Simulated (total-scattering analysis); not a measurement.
# Aqueous CsBr at different concentrations

Shown are three simulated samples of aqueous CsBr at 300 K that differ in molality. The method: classical molecular dynamics, Joung-Cheatham ions (J. Phys. Chem. B 112, 9020 (2008)); SPC/E water (Berendsen, Grigera and Straatsma, J. Phys. Chem. 91, 6269 (1987)). Each curve is an average over some 12 ps.

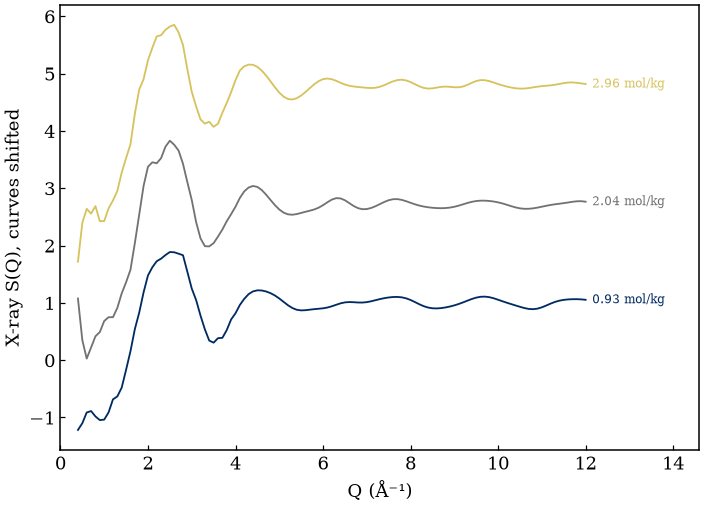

| molality (mol/kg) | density (g/cm³) | highest peak of S(Q) (Å⁻¹) | S there |
| --- | --- | --- | --- |
| 0.93 | 1.14 | 2.54 | 1.89 |
| 2.04 | 1.30 | 2.51 | 2.12 |
| 2.96 | 1.42 | 2.57 | 2.06 |

The density rises by 25 % from 0.93 mol/kg to 2.96 mol/kg. The highest peak of the X-ray S(Q) goes from 1.89 to 2.06. S(Q) may fall below zero in this (Faber–Ziman) form, because a smooth part from the difference between the atoms, ⟨f²⟩ − ⟨f⟩², is taken off first.

Wall times in the study that this comes from, which may hold more runs than are used here (LAMMPS, dynamics of 21800 steps in all), all on 1 thread of Arm Neoverse V2, shared host:

| formula | atoms | wall time |
| --- | --- | --- |
| CsH120BrO60 | 910 | 70 s |
| Cs11H600Br11O300 | 922 | 69 s |
| Cs4H150Br4O75 | 932 | 68 s |
